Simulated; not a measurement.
# Exchange in GdMg₂, computed in two ways

GdMg₂, cubic, space group Fd3̄m (No. 227), with a = 8.550 Å. Both sets of couplings belong to the same ferromagnetic state, computed with PBEsol+U (a plane-wave cutoff of 420 eV and 8 × 8 × 8 k-points), with U = 6 eV on Gd f. One comes from small turns of the moments, whose directions were held while everything else could respond; the other from the magnetic force theorem: the moments turn rigidly by small angles and nothing else responds. Energies follow E = −Σ J(ij) e(i)·e(j) with each pair counted twice, so J > 0 favours parallel moments.

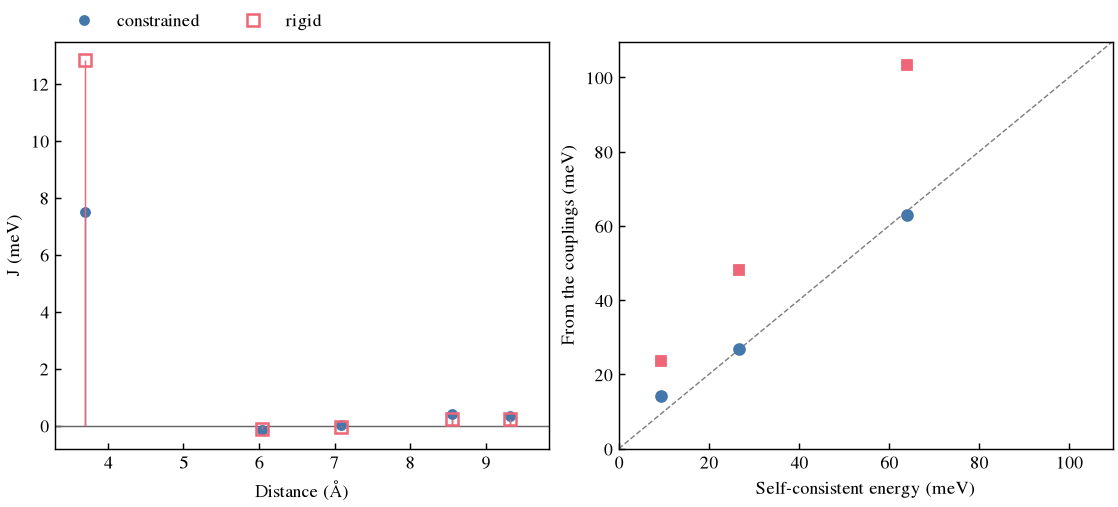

At 3.70 Å, where coupling is strongest, J is 7.49 meV with constrained and 12.8 meV with rigid moments. The second plot sets the energies of three other collinear orders, as the couplings predict them, against self-consistent runs (all per magnetic atom and from this state). The constrained set is off by 4.85 meV at most, the rigid one by 39.3 meV, and the constrained set is closer for every order. Rigid moments are the cheaper approximation; they can miss the size of a coupling and at times its sign. Whether the real crystal orders in this way isn't compared here.

What the underlying runs cost (PBEsol+U, spin-polarised, GdMg2, cutoff 420 eV), all on 4 threads of Arm Neoverse V1, shared host:

| run | atoms | k-mesh | runs | wall time |
| --- | --- | --- | --- | --- |
| SCF | 6 | 8×8×8 | 1 | 15 s |
| SCF | 12 | 8×8×4 | 1 | 53 s |
| SCF | 12 | 8×4×8 | 1 | 2.2 min |
| SCF, exchange couplings and bands, from a saved state | 6 | 8×8×8 | 2 | 46 s to 11 min each |

Each time is that of one step. Some steps read the files of earlier runs, which need not all be listed here.
